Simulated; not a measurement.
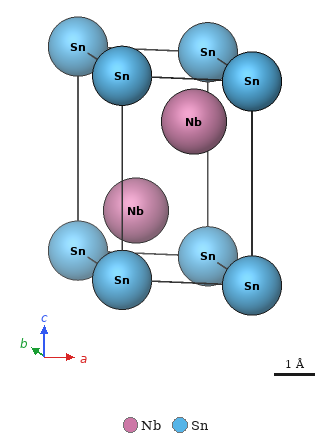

*The input geometry (spheres-only view of the cell of the calculation, seen slightly off an axis).*

**Nb$_{2}$Sn: geometry relaxation (part 1 of 2)**

System: Nb$_{2}$Sn (P-3m1, 3 atoms in the cell).
Method: DFT r2SCAN, scalar-relativistic, plane waves, PAW, no spin polarisation.

The structure was made by swapping elements on the sites of another compound; it need not be a known phase. It belongs to a series of runs on one base structure; here: C -> Sn, Ta -> Nb on all its sites, cell and atoms relaxed.

What the program printed:
```
Engine: dft, x86_64-unknown-linux-gnu
Pseudopotentials: kind: paw
Pseudopotential: Nb, paw, valence charge 13, recommended cutoff 500 eV (meta_gga), Nb.paw
Pseudopotential: Sn, paw, valence charge 14, recommended cutoff 500 eV (meta_gga), Sn.paw
Functional definition: r2SCAN
  parameter k0 = 0.174
  parameter k1 = 0.065
  parameter a1 = 4.9479
  exchange = r2scan_x(k0 = k0, k1 = k1, a1 = a1)
  correlation = r2scan_c
Crystal: 3 atoms, lattice volume = 52.484 Å³
Basis set: ecut = 500 eV, 1339 PW (Γ), exchange–correlation on 100×100×160 points (64 copies of the dense FFT grid, shifted against one another)
Bands: 24, of which v1, the nominal top of the filled ones, is band 20 counted from 1 (19 counted from 0)
Symmetry: 12 space group operations
Space group: P-3m1 (ITA 164), of the structure as read, at distance tolerance 3.7e-5 Å
k-points: 24 of 144
Non-local potential: Nb, projectors of the file, l = 0: 3, l = 1: 2, l = 2: 2, l = 3: 1
Non-local potential: Sn, projectors of the file, l = 0: 2, l = 1: 2, l = 2: 2, l = 3: 2
PAW form: soft (Blöchl's): semilocal exchange-correlation on the pseudo side does not see the compensation charge
PAW frozen core: Nb, regenerated for the run's functional (the file was generated under x = pbe(κ = 0.804, μ = 0.2195149727645171), c = pbe(β = 0.06672455060314922))
PAW frozen core: Sn, regenerated for the run's functional (the file was generated under x = pbe(κ = 0.804, μ = 0.2195149727645171), c = pbe(β = 0.06672455060314922))
PAW one-centre angular grid: Nb, 590 points (default); XC on 160 Gauss nodes
PAW one-centre angular grid: Sn, 590 points (default); XC on 249 of its mesh's 2787 points in the sphere
Initial density: superposition of atomic densities (neutral atoms: chi_scale 0, normalization atom), corrected by the library's trained network
Initial wavefunctions: pseudopotential atomic-orbital guess
Functional: x = r2scan, c = r2scan; τ floored in thin density (d = 2e-4 eV/Å³)
SCF iter   1: F=—  HF=-15158.654532 eV  |F-HF|=—  |Δ(HF+E_count)|=         —  Δρ=1.00e-2  dr2=5.06e-2  dr2_τ=7.90e-2  ethr=1.77e-3  ⟨swp⟩=6.0  Hψ=2490  notcnv=0
preconditioner: auto → Kerker (q_TF=auto, 2.608 Å⁻¹)  [metal: Δε(μ)=0.035 eV  Ē_g=13.284 eV  σ=0.100 eV  W_gap=0.19  n_scr=22 (ndim 8)  ℏωp=25.1 eV  f_vac=0.000  D(μ)=2.45/eV (n_scr^D=22)]
SCF iter   2: F=—  HF=-15158.704253 eV  |F-HF|=—  |Δ(HF+E_count)|=   4.97e-2  Δρ=5.30e-3  dr2=1.25e-2  dr2_τ=7.50e-4  ethr=1.26e-4  ⟨swp⟩=3.0  Hψ=1291  notcnv=0
SCF iter   3: F=—  HF=-15158.703486 eV  |F-HF|=—  |Δ(HF+E_count)|=   7.68e-4  Δρ=1.29e-3  dr2=8.03e-4  dr2_τ=4.25e-5  ethr=3.12e-5  ⟨swp⟩=2.9  Hψ=1021  notcnv=0
SCF iter   4: F=—  HF=-15158.703591 eV  |F-HF|=—  |Δ(HF+E_count)|=   1.06e-4  Δρ=3.38e-4  dr2=7.02e-5  dr2_τ=6.21e-6  ethr=2.01e-6  ⟨swp⟩=2.1  Hψ=852  notcnv=0
SCF iter   5: F=—  HF=-15158.703610 eV  |F-HF|=—  |Δ(HF+E_count)|=   1.82e-5  Δρ=8.41e-5  dr2=6.52e-6  dr2_τ=1.86e-7  ethr=1.75e-7  ⟨swp⟩=2.0  Hψ=747  notcnv=0
SCF iter   6: F=—  HF=-15158.703610 eV  |F-HF|=—  |Δ(HF+E_count)|=   7.82e-7  Δρ=2.38e-5  dr2=4.74e-7  dr2_τ=1.20e-8  ethr=1.63e-8  ⟨swp⟩=2.0  Hψ=747  notcnv=0
SCF iter   7: F=-15158.703610 eV  HF=-15158.703610 eV  |F-HF|=3.43e-9  |Δ(HF+E_count)|=   5.96e-8  Δρ=7.52e-6  dr2=4.12e-8  dr2_τ=2.03e-9  ethr=2.50e-10  ⟨swp⟩=6.0  Hψ=2614  notcnv=0
SCF 1 converged in 7 iterations: F = -15158.703610 eV  dr2 = 4.12e-8
  greatest PAW one-centre occupation: 1.000 electrons in one spin orbital (limit 2), on the Nb atom at site 1 (counted from 0), in its partial waves of l = 0
relax step   1: F+E_penalty+E_count = -15158.70361047 eV  Δ(F+E_penalty+E_count) = +0.000e0 eV  max|allowed force component| = 1.076e1 eV/Å  Δτ_max = 0.0000 Å  P = +74.365 GPa  Ω = 52.484 Å³  (7 SCF iters, dr2 threshold 1.00e-7 eV, accepted)
Crystal: 3 atoms, lattice volume = 57.258 Å³
Basis set: ecut = 500 eV, 1459 PW (Γ), exchange–correlation on 100×100×160 points (64 copies of the dense FFT grid, shifted against one another)
Initial density: handed on by an earlier stage of this run
Initial wavefunctions: those handed on with the density
iter 1 solved again at ethr=2.57e-3 eV; its pass at ethr=3.10e-3 eV (dr2=1.03e0 eV) is discarded
SCF iter   1: F=—  HF=-15161.777590 eV  |F-HF|=—  |Δ(HF+E_count)|=         —  Δρ=2.47e-2  dr2=1.03e0  dr2_τ=6.97e0  ethr=2.57e-3  ⟨swp⟩=1.0  Hψ=3575  notcnv=0
preconditioner: auto → Kerker (q_TF=auto, 2.570 Å⁻¹)  [metal: Δε(μ)=0.050 eV  Ē_g=12.415 eV  σ=0.100 eV  W_gap=0.27  n_scr=22 (ndim 8)  ℏωp=24.0 eV  f_vac=0.000  D(μ)=2.70/eV (n_scr^D=22)]
SCF iter   2: F=—  HF=-15163.121021 eV  |F-HF|=—  |Δ(HF+E_count)|=    1.34e0  Δρ=1.47e-2  dr2=2.23e-1  dr2_τ=5.88e-3  ethr=2.57e-3  ⟨swp⟩=2.5  Hψ=1016  notcnv=0
SCF iter   3: F=—  HF=-15163.113335 eV  |F-HF|=—  |Δ(HF+E_count)|=   7.69e-3  Δρ=4.69e-3  dr2=5.36e-2  dr2_τ=3.59e-3  ethr=5.59e-4  ⟨swp⟩=2.2  Hψ=855  notcnv=0
SCF iter   4: F=—  HF=-15163.105434 eV  |F-HF|=—  |Δ(HF+E_count)|=   7.90e-3  Δρ=2.27e-3  dr2=8.19e-3  dr2_τ=1.76e-4  ethr=1.34e-4  ⟨swp⟩=2.0  Hψ=703  notcnv=0
SCF iter   5: F=—  HF=-15163.104121 eV  |F-HF|=—  |Δ(HF+E_count)|=   1.31e-3  Δρ=6.90e-4  dr2=4.96e-4  dr2_τ=2.34e-5  ethr=2.05e-5  ⟨swp⟩=2.0  Hψ=738  notcnv=0
SCF iter   6: F=—  HF=-15163.104120 eV  |F-HF|=—  |Δ(HF+E_count)|=   1.52e-6  Δρ=1.25e-4  dr2=1.93e-5  dr2_τ=4.18e-7  ethr=1.24e-6  ⟨swp⟩=2.0  Hψ=749  notcnv=0
SCF iter   7: F=—  HF=-15163.104121 eV  |F-HF|=—  |Δ(HF+E_count)|=   1.52e-6  Δρ=2.74e-5  dr2=5.05e-7  dr2_τ=1.63e-8  ethr=4.83e-8  ⟨swp⟩=2.9  Hψ=1021  notcnv=0
SCF iter   8: F=-15163.104121 eV  HF=-15163.104121 eV  |F-HF|=4.81e-8  |Δ(HF+E_count)|=   2.62e-8  Δρ=1.06e-5  dr2=9.09e-8  dr2_τ=4.99e-9  ethr=7.50e-10  ⟨swp⟩=5.7  Hψ=2349  notcnv=0
SCF 2 converged in 8 iterations: F = -15163.104121 eV  dr2 = 9.09e-8
relax step   2: F+E_penalty+E_count = -15163.10412138 eV  Δ(F+E_penalty+E_count) = -4.401e0 eV  max|allowed force component| = 5.035e0 eV/Å  Δτ_max = 0.1950 Å  P = +25.220 GPa  Ω = 57.258 Å³  energy of the carried Pulay correction = -2.269e-3 eV  (8 SCF iters, dr2 threshold 3.00e-7 eV, accepted)
Crystal: 3 atoms, lattice volume = 57.429 Å³
Basis set: ecut = 500 eV, 1461 PW (Γ), exchange–correlation on 100×100×160 points (64 copies of the dense FFT grid, shifted against one another)
iter 1 solved again at ethr=2.79e-3 eV; its pass at ethr=3.10e-3 eV (dr2=1.12e0 eV) is discarded
SCF iter   1: F=—  HF=-15164.029603 eV  |F-HF|=—  |Δ(HF+E_count)|=         —  Δρ=2.75e-2  dr2=1.12e0  dr2_τ=6.48e0  ethr=2.79e-3  ⟨swp⟩=1.0  Hψ=3875  notcnv=0
preconditioner: auto → Kerker (q_TF=auto, 2.569 Å⁻¹)  [metal: Δε(μ)=0.073 eV  Ē_g=12.410 eV  σ=0.100 eV  W_gap=0.39  n_scr=22 (ndim 8)  ℏωp=24.0 eV  f_vac=0.000  D(μ)=1.14/eV (n_scr^D=2)]
SCF iter   2: F=—  HF=-15164.673047 eV  |F-HF|=—  |Δ(HF+E_count)|=   6.43e-1  Δρ=1.54e-2  dr2=3.30e-1  dr2_τ=7.25e-3  ethr=2.79e-3  ⟨swp⟩=2.5  Hψ=999  notcnv=0  defer=1
SCF iter   3: F=—  HF=-15164.643245 eV  |F-HF|=—  |Δ(HF+E_count)|=   2.98e-2  Δρ=3.79e-3  dr2=3.32e-2  dr2_τ=3.56e-3  ethr=8.25e-4  ⟨swp⟩=2.1  Hψ=838  notcnv=0  defer=2
SCF iter   4: F=—  HF=-15164.639764 eV  |F-HF|=—  |Δ(HF+E_count)|=   3.48e-3  Δρ=1.68e-3  dr2=2.47e-3  dr2_τ=1.32e-4  ethr=8.31e-5  ⟨swp⟩=1.9  Hψ=741  notcnv=0  defer=2
SCF iter   5: F=—  HF=-15164.639843 eV  |F-HF|=—  |Δ(HF+E_count)|=   7.92e-5  Δρ=3.33e-4  dr2=8.24e-5  dr2_τ=2.01e-6  ethr=6.18e-6  ⟨swp⟩=2.0  Hψ=744  notcnv=0  defer=2
SCF iter   6: F=—  HF=-15164.639893 eV  |F-HF|=—  |Δ(HF+E_count)|=   4.98e-5  Δρ=1.02e-4  dr2=6.58e-6  dr2_τ=3.17e-7  ethr=2.06e-7  ⟨swp⟩=2.0  Hψ=864  notcnv=0  defer=2
SCF iter   7: F=—  HF=-15164.639898 eV  |F-HF|=—  |Δ(HF+E_count)|=   5.06e-6  Δρ=3.31e-5  dr2=7.75e-7  dr2_τ=2.02e-8  ethr=1.64e-8  ⟨swp⟩=2.0  Hψ=868  notcnv=0  defer=2
SCF iter   8: F=-15164.639898 eV  HF=-15164.639898 eV  |F-HF|=6.34e-9  |Δ(HF+E_count)|=   2.18e-7  Δρ=1.24e-5  dr2=9.11e-8  dr2_τ=3.06e-9  ethr=7.50e-10  ⟨swp⟩=7.3  Hψ=2614  notcnv=0
SCF 3 converged in 8 iterations: F = -15164.639898 eV  dr2 = 9.11e-8
relax step   3: F+E_penalty+E_count = -15164.63989790 eV  Δ(F+E_penalty+E_count) = -1.536e0 eV  max|allowed force component| = 1.813e0 eV/Å  Δτ_max = 0.1945 Å  P = +13.919 GPa  Ω = 57.429 Å³  energy of the carried Pulay correction = -2.347e-3 eV  (8 SCF iters, dr2 threshold 3.00e-7 eV, accepted)
Crystal: 3 atoms, lattice volume = 59.376 Å³
Basis set: ecut = 500 eV, 1521 PW (Γ), exchange–correlation on 100×100×160 points (64 copies of the dense FFT grid, shifted against one another)
iter 1 solved again at ethr=7.50e-4 eV; its pass at ethr=3.10e-3 eV (dr2=3.00e-1 eV) is discarded
SCF iter   1: F=—  HF=-15164.415506 eV  |F-HF|=—  |Δ(HF+E_count)|=         —  Δρ=1.44e-2  dr2=3.00e-1  dr2_τ=1.64e0  ethr=7.50e-4  ⟨swp⟩=1.0  Hψ=3871  notcnv=0
preconditioner: auto → Resta (q_TF=auto, 2.554 Å⁻¹)  ε∞=4.5  [insulator: Δε(μ)=0.138 eV  Ē_g=12.568 eV  σ=0.100 eV  W_gap=0.59  n_scr=22 (ndim 8)  ℏωp=23.6 eV  f_vac=0.000  D(μ)=1.51/eV (n_scr^D=8)  ε∞_Penn≈4.5]
SCF iter   2: F=—  HF=-15165.034412 eV  |F-HF|=—  |Δ(HF+E_count)|=   6.19e-1  Δρ=6.34e-3  dr2=1.24e-2  dr2_τ=4.13e-3  ethr=7.50e-4  ⟨swp⟩=2.2  Hψ=1140  notcnv=0  defer=1
preconditioner: auto → Kerker (q_TF=auto, 2.554 Å⁻¹)  [metal: Δε(μ)=0.104 eV  Ē_g=12.763 eV  σ=0.100 eV  W_gap=0.44  n_scr=22 (ndim 8)  ℏωp=23.6 eV  f_vac=0.000  D(μ)=2.00/eV (n_scr^D=22)]
SCF iter   3: F=—  HF=-15165.039368 eV  |F-HF|=—  |Δ(HF+E_count)|=   4.96e-3  Δρ=3.74e-3  dr2=4.86e-3  dr2_τ=4.07e-4  ethr=3.10e-5  ⟨swp⟩=1.0  Hψ=704  notcnv=0  defer=1
SCF iter   4: F=—  HF=-15165.042880 eV  |F-HF|=—  |Δ(HF+E_count)|=   3.51e-3  Δρ=5.25e-4  dr2=1.35e-4  dr2_τ=9.20e-6  ethr=1.21e-5  ⟨swp⟩=2.0  Hψ=1010  notcnv=0  defer=1
SCF iter   5: F=—  HF=-15165.042996 eV  |F-HF|=—  |Δ(HF+E_count)|=   1.17e-4  Δρ=1.74e-4  dr2=1.96e-5  dr2_τ=8.84e-7  ethr=3.37e-7  ⟨swp⟩=3.0  Hψ=1104  notcnv=0  defer=1
SCF iter   6: F=—  HF=-15165.043004 eV  |F-HF|=—  |Δ(HF+E_count)|=   7.35e-6  Δρ=4.63e-5  dr2=1.47e-6  dr2_τ=7.08e-8  ethr=4.90e-8  ⟨swp⟩=2.1  Hψ=902  notcnv=0  defer=1
SCF iter   7: F=-15165.043004 eV  HF=-15165.043004 eV  |F-HF|=3.37e-9  |Δ(HF+E_count)|=   5.89e-7  Δρ=9.94e-6  dr2=5.54e-8  dr2_τ=8.73e-9  ethr=7.50e-10  ⟨swp⟩=7.0  Hψ=2827  notcnv=0
SCF 4 converged in 7 iterations: F = -15165.043004 eV  dr2 = 5.54e-8
relax step   4: F+E_penalty+E_count = -15165.04300416 eV  Δ(F+E_penalty+E_count) = -4.031e-1 eV  max|allowed force component| = 3.777e-1 eV/Å  Δτ_max = 0.0917 Å  P = +6.433 GPa  Ω = 59.376 Å³  energy of the carried Pulay correction = -3.215e-3 eV  (7 SCF iters, dr2 threshold 3.00e-7 eV, accepted)
Crystal: 3 atoms, lattice volume = 62.262 Å³
Basis set: ecut = 500 eV, 1583 PW (Γ), exchange–correlation on 100×100×160 points (64 copies of the dense FFT grid, shifted against one another)
iter 1 solved again at ethr=2.64e-4 eV; its pass at ethr=3.10e-3 eV (dr2=1.06e-1 eV) is discarded
SCF iter   1: F=—  HF=-15165.013827 eV  |F-HF|=—  |Δ(HF+E_count)|=         —  Δρ=6.41e-3  dr2=1.05e-1  dr2_τ=1.57e-1  ethr=2.64e-4  ⟨swp⟩=1.0  Hψ=3417  notcnv=0
preconditioner: auto → Kerker (q_TF=auto, 2.534 Å⁻¹)  [metal: Δε(μ)=0.024 eV  Ē_g=12.641 eV  σ=0.100 eV  W_gap=0.14  n_scr=22 (ndim 8)  ℏωp=23.1 eV  f_vac=0.000  D(μ)=3.29/eV (n_scr^D=34)]
SCF iter   2: F=—  HF=-15165.188324 eV  |F-HF|=—  |Δ(HF+E_count)|=   1.74e-1  Δρ=3.81e-3  dr2=2.70e-2  dr2_τ=4.81e-4  ethr=2.62e-4  ⟨swp⟩=2.0  Hψ=950  notcnv=0
SCF iter   3: F=—  HF=-15165.185413 eV  |F-HF|=—  |Δ(HF+E_count)|=   2.91e-3  Δρ=9.97e-4  dr2=1.35e-3  dr2_τ=2.17e-4  ethr=6.75e-5  ⟨swp⟩=2.0  Hψ=701  notcnv=0
SCF iter   4: F=—  HF=-15165.185461 eV  |F-HF|=—  |Δ(HF+E_count)|=   4.82e-5  Δρ=4.00e-4  dr2=2.67e-4  dr2_τ=1.33e-5  ethr=3.38e-6  ⟨swp⟩=2.1  Hψ=744  notcnv=0
SCF iter   5: F=—  HF=-15165.185464 eV  |F-HF|=—  |Δ(HF+E_count)|=   2.66e-6  Δρ=1.07e-4  dr2=8.63e-6  dr2_τ=3.31e-7  ethr=6.67e-7  ⟨swp⟩=2.0  Hψ=747  notcnv=0
SCF iter   6: F=—  HF=-15165.185470 eV  |F-HF|=—  |Δ(HF+E_count)|=   6.02e-6  Δρ=3.27e-5  dr2=7.52e-7  dr2_τ=1.89e-8  ethr=2.16e-8  ⟨swp⟩=2.0  Hψ=748  notcnv=0
SCF iter   7: F=-15165.185471 eV  HF=-15165.185471 eV  |F-HF|=4.98e-9  |Δ(HF+E_count)|=   7.61e-7  Δρ=8.19e-6  dr2=6.18e-8  dr2_τ=1.97e-9  ethr=7.50e-10  ⟨swp⟩=6.4  Hψ=2453  notcnv=0
SCF 5 converged in 7 iterations: F = -15165.185471 eV  dr2 = 6.18e-8
relax step   5: F+E_penalty+E_count = -15165.18547080 eV  Δ(F+E_penalty+E_count) = -1.425e-1 eV  max|allowed force component| = 2.408e-1 eV/Å  Δτ_max = 0.0144 Å  P = -0.872 GPa  Ω = 62.262 Å³  energy of the carried Pulay correction = -4.447e-3 eV  (7 SCF iters, dr2 threshold 3.00e-7 eV, accepted)
Crystal: 3 atoms, lattice volume = 61.870 Å³
Basis set: ecut = 500 eV, 1547 PW (Γ), exchange–correlation on 100×100×160 points (64 copies of the dense FFT grid, shifted against one another)
iter 1 solved again at ethr=2.02e-4 eV; its pass at ethr=3.10e-3 eV (dr2=8.10e-2 eV) is discarded
SCF iter   1: F=—  HF=-15165.080289 eV  |F-HF|=—  |Δ(HF+E_count)|=         —  Δρ=7.06e-3  dr2=8.11e-2  dr2_τ=3.35e-1  ethr=2.02e-4  ⟨swp⟩=1.0  Hψ=3800  notcnv=0
preconditioner: auto → Kerker (q_TF=auto, 2.537 Å⁻¹)  [metal: Δε(μ)=0.017 eV  Ē_g=12.428 eV  σ=0.100 eV  W_gap=0.09  n_scr=22 (ndim 8)  ℏωp=23.1 eV  f_vac=0.000  D(μ)=3.36/eV (n_scr^D=36)]
SCF iter   2: F=—  HF=-15165.299078 eV  |F-HF|=—  |Δ(HF+E_count)|=   2.19e-1  Δρ=4.30e-3  dr2=1.98e-2  dr2_τ=5.13e-4  ethr=2.02e-4  ⟨swp⟩=2.0  Hψ=1101  notcnv=0
SCF iter   3: F=—  HF=-15165.300139 eV  |F-HF|=—  |Δ(HF+E_count)|=   1.06e-3  Δρ=1.40e-3  dr2=2.70e-3  dr2_τ=2.45e-4  ethr=4.95e-5  ⟨swp⟩=1.9  Hψ=644  notcnv=0
SCF iter   4: F=—  HF=-15165.300321 eV  |F-HF|=—  |Δ(HF+E_count)|=   1.82e-4  Δρ=3.42e-4  dr2=8.11e-5  dr2_τ=5.31e-6  ethr=6.74e-6  ⟨swp⟩=2.0  Hψ=708  notcnv=0
SCF iter   5: F=—  HF=-15165.300332 eV  |F-HF|=—  |Δ(HF+E_count)|=   1.14e-5  Δρ=8.10e-5  dr2=5.02e-6  dr2_τ=1.04e-7  ethr=2.03e-7  ⟨swp⟩=2.0  Hψ=746  notcnv=0
SCF iter   6: F=—  HF=-15165.300335 eV  |F-HF|=—  |Δ(HF+E_count)|=   2.23e-6  Δρ=2.58e-5  dr2=4.44e-7  dr2_τ=1.56e-8  ethr=1.25e-8  ⟨swp⟩=2.0  Hψ=737  notcnv=0
SCF iter   7: F=-15165.300335 eV  HF=-15165.300335 eV  |F-HF|=1.18e-9  |Δ(HF+E_count)|=   3.06e-7  Δρ=5.85e-6  dr2=3.47e-8  dr2_τ=2.82e-9  ethr=7.50e-10  ⟨swp⟩=6.0  Hψ=2327  notcnv=0
SCF 6 converged in 7 iterations: F = -15165.300335 eV  dr2 = 3.47e-8
relax step   6: F+E_penalty+E_count = -15165.30033500 eV  Δ(F+E_penalty+E_count) = -1.149e-1 eV  max|allowed force component| = 2.559e-1 eV/Å  Δτ_max = 0.0332 Å  P = -0.284 GPa  Ω = 61.870 Å³  energy of the carried Pulay correction = -4.283e-3 eV  (7 SCF iters, dr2 threshold 3.00e-7 eV, accepted)
Crystal: 3 atoms, lattice volume = 61.521 Å³
Basis set: ecut = 500 eV, 1531 PW (Γ), exchange–correlation on 100×100×160 points (64 copies of the dense FFT grid, shifted against one another)
iter 1 solved again at ethr=5.37e-5 eV; its pass at ethr=3.10e-3 eV (dr2=2.15e-2 eV) is discarded
SCF iter   1: F=—  HF=-15165.222257 eV  |F-HF|=—  |Δ(HF+E_count)|=         —  Δρ=4.49e-3  dr2=2.24e-2  dr2_τ=9.74e-2  ethr=5.37e-5  ⟨swp⟩=1.4  Hψ=3771  notcnv=0
preconditioner: auto → Kerker (q_TF=auto, 2.539 Å⁻¹)  [metal: Δε(μ)=0.076 eV  Ē_g=12.466 eV  σ=0.100 eV  W_gap=0.40  n_scr=22 (ndim 8)  ℏωp=23.2 eV  f_vac=0.000  D(μ)=2.22/eV (n_scr^D=22)]
SCF iter   2: F=—  HF=-15165.332714 eV  |F-HF|=—  |Δ(HF+E_count)|=   1.10e-1  Δρ=2.53e-3  dr2=8.11e-3  dr2_τ=2.30e-4  ethr=5.37e-5  ⟨swp⟩=2.0  Hψ=1146  notcnv=0
SCF iter   3: F=—  HF=-15165.333000 eV  |F-HF|=—  |Δ(HF+E_count)|=   2.86e-4  Δρ=9.38e-4  dr2=1.19e-3  dr2_τ=8.42e-5  ethr=2.03e-5  ⟨swp⟩=1.9  Hψ=619  notcnv=0
SCF iter   4: F=—  HF=-15165.333052 eV  |F-HF|=—  |Δ(HF+E_count)|=   5.26e-5  Δρ=2.19e-4  dr2=3.57e-5  dr2_τ=3.40e-6  ethr=2.97e-6  ⟨swp⟩=2.0  Hψ=719  notcnv=0
SCF iter   5: F=—  HF=-15165.333058 eV  |F-HF|=—  |Δ(HF+E_count)|=   5.67e-6  Δρ=7.08e-5  dr2=3.15e-6  dr2_τ=1.51e-7  ethr=8.93e-8  ⟨swp⟩=2.0  Hψ=747  notcnv=0
SCF iter   6: F=—  HF=-15165.333059 eV  |F-HF|=—  |Δ(HF+E_count)|=   6.07e-7  Δρ=2.73e-5  dr2=4.99e-7  dr2_τ=1.88e-8  ethr=7.87e-9  ⟨swp⟩=2.2  Hψ=779  notcnv=0
SCF iter   7: F=-15165.333059 eV  HF=-15165.333059 eV  |F-HF|=7.12e-9  |Δ(HF+E_count)|=   4.04e-8  Δρ=1.28e-5  dr2=1.11e-7  dr2_τ=3.98e-9  ethr=7.50e-10  ⟨swp⟩=4.8  Hψ=1977  notcnv=0
SCF 7 converged in 7 iterations: F = -15165.333059 eV  dr2 = 1.11e-7
relax step   7: F+E_penalty+E_count = -15165.33305878 eV  Δ(F+E_penalty+E_count) = -3.272e-2 eV  max|allowed force component| = 1.639e-1 eV/Å  Δτ_max = 0.0079 Å  P = -0.709 GPa  Ω = 61.521 Å³  energy of the carried Pulay correction = -4.136e-3 eV  (7 SCF iters, dr2 threshold 3.00e-7 eV, accepted)
Crystal: 3 atoms, lattice volume = 61.263 Å³
Basis set: ecut = 500 eV, 1523 PW (Γ), exchange–correlation on 100×100×160 points (64 copies of the dense FFT grid, shifted against one another)
iter 1 solved again at ethr=2.61e-6 eV; its pass at ethr=3.10e-3 eV (dr2=1.04e-3 eV) is discarded
SCF iter   1: F=—  HF=-15165.327748 eV  |F-HF|=—  |Δ(HF+E_count)|=         —  Δρ=1.35e-3  dr2=9.88e-4  dr2_τ=8.77e-3  ethr=2.61e-6  ⟨swp⟩=2.0  Hψ=3780  notcnv=0
preconditioner: auto → Kerker (q_TF=auto, 2.541 Å⁻¹)  [metal: Δε(μ)=0.065 eV  Ē_g=12.527 eV  σ=0.100 eV  W_gap=0.33  n_scr=22 (ndim 8)  ℏωp=23.2 eV  f_vac=0.000  D(μ)=1.95/eV (n_scr^D=10)]
SCF iter   2: F=—  HF=-15165.337793 eV  |F-HF|=—  |Δ(HF+E_count)|=   1.00e-2  Δρ=6.75e-4  dr2=2.19e-4  dr2_τ=2.26e-5  ethr=2.47e-6  ⟨swp⟩=2.0  Hψ=1060  notcnv=0
SCF iter   3: F=—  HF=-15165.337861 eV  |F-HF|=—  |Δ(HF+E_count)|=   6.83e-5  Δρ=3.20e-4  dr2=5.45e-5  dr2_τ=3.07e-6  ethr=5.47e-7  ⟨swp⟩=1.9  Hψ=630  notcnv=0
SCF iter   4: F=—  HF=-15165.337887 eV  |F-HF|=—  |Δ(HF+E_count)|=   2.57e-5  Δρ=4.54e-5  dr2=1.05e-6  dr2_τ=8.61e-8  ethr=1.36e-7  ⟨swp⟩=2.0  Hψ=748  notcnv=0
SCF iter   5: F=-15165.337887 eV  HF=-15165.337887 eV  |F-HF|=3.64e-8  |Δ(HF+E_count)|=   7.03e-7  Δρ=1.34e-5  dr2=1.12e-7  dr2_τ=4.60e-9  ethr=7.50e-10  ⟨swp⟩=6.8  Hψ=2613  notcnv=0
SCF 8 converged in 5 iterations: F = -15165.337887 eV  dr2 = 1.12e-7
```

Timing: the r2SCAN cell relaxation behind this (3 atoms in its input) took 1.7 min of wall time on one thread of Intel Xeon at 2.5 GHz (Skylake/Cascade Lake), with a peak memory of 0.53 GiB. The command was `dft run input.yaml --threads 1 --pin off --max-ram 2560MiB --backend cpu --events-out ev --progress --plain --runs-dir out`. The host was shared with other jobs. The program was a development build.
